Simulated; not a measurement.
# 1T-HfS₂ trilayer: valence photoemission at four photon energies

1T-HfS₂ trilayer, a = 3.640 Å in the plane. A PBEsol calculation by the program (a plane-wave cutoff of 420 eV and 12 × 12 × 1 k-points). Each shell's density of states is weighted with its atomic cross section and its angular factor (linearly polarised light, analyser at 0°) and broadened (Gaussian of 0.6 eV, Lorentzian of 0.2 eV). Atoms further below the surface count less.

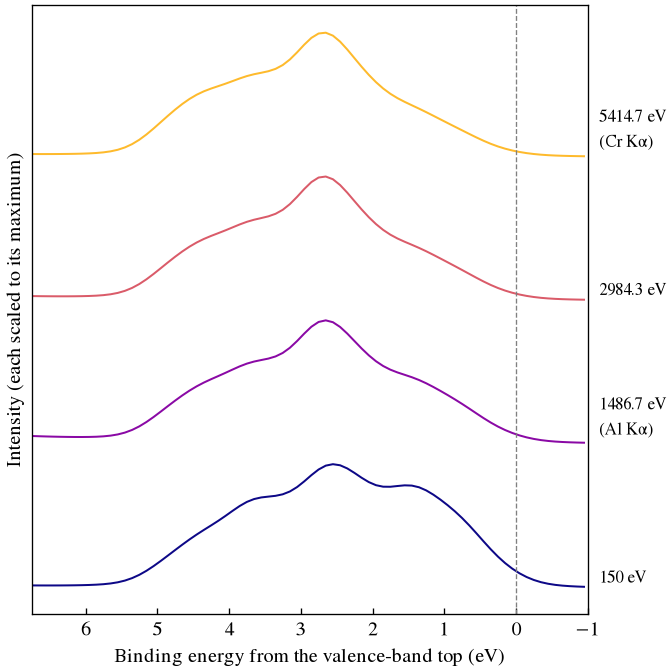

Shares of the plotted intensity:

| photon energy | S 3p (%) | Hf 5d (%) | S 3s (%) | Hf 4f (%) |
| --- | --- | --- | --- | --- |
| 150 eV | 92 | 2 | 3 | 2 |
| 1486.7 eV (Al Kα) | 40 | 44 | 7 | 8 |
| 2984.3 eV | 23 | 60 | 9 | 4 |
| 5414.7 eV (Cr Kα) | 15 | 65 | 11 | 2 |

The strongest peak in the plot stays near 2.6 eV at every photon energy. Hf 5d gives 2 % of the plotted intensity at 150 eV and 65 % at 5414.7 eV. Another strong line lies outside the plot: Hf 4f at 12.0 eV. Measured levels of such inner shells lie deeper. Spin–orbit coupling, left out here, splits the Hf 4f line. With the lifetime broadening chosen here, its tail reaches into the plot and counts in the shares.

Measured spectra hold satellites and a background too, and their peaks are shifted by self-energy effects. Spin–orbit coupling is left out; it splits the Hf 4f level in two, over 1 eV apart. PBEsol also puts this level too high.

The run (SCF, states at listed k-points, fields at the nuclei and DOS, PBEsol, HfS2, 9 atoms, k-mesh 12×12×1, cutoff 420 eV) took 26 s on 4 threads of Arm Neoverse V1, shared host.
